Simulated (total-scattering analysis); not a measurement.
# Liquid Ni: g(r) and the number of neighbours

Liquid Ni at 2220 K, in a periodic box of 500 atoms; classical molecular dynamics, EAM universal-3 functions (Foiles, Baskes and Daw, Phys. Rev. B 33, 7983 (1986)). The density is 7.20 g/cm³. All curves are averages over 5.2 ps.

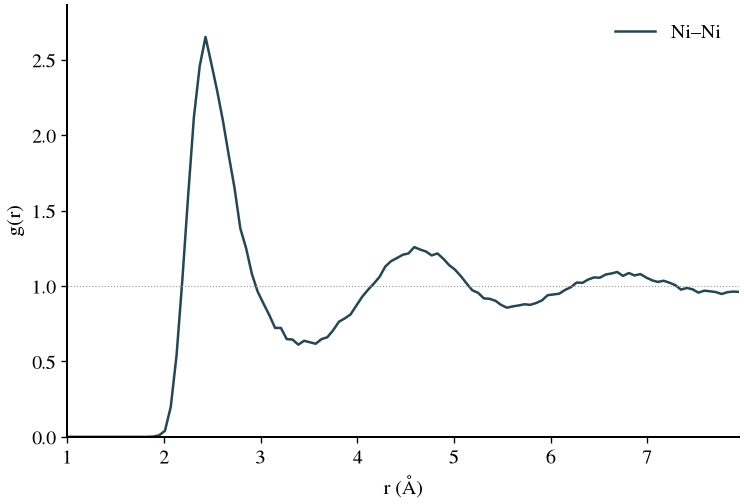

The Ni–Ni curve has its first peak at 2.43 Å and its first minimum at 3.48 Å. Counting up to there gives 12.50 Ni atoms around each Ni. g(r) doesn't fall to zero there (it stays at 0.63), so the count depends somewhat on where the shell is taken to end. Far out g(r) tends to 1, the average density: there is no long-range order.

Unless a measurement is named, the values are calculated.

Run time: 17 s on 1 thread of Arm Neoverse V1, shared host (LAMMPS, dynamics of 29001 steps in all, Ni, 500 atoms).
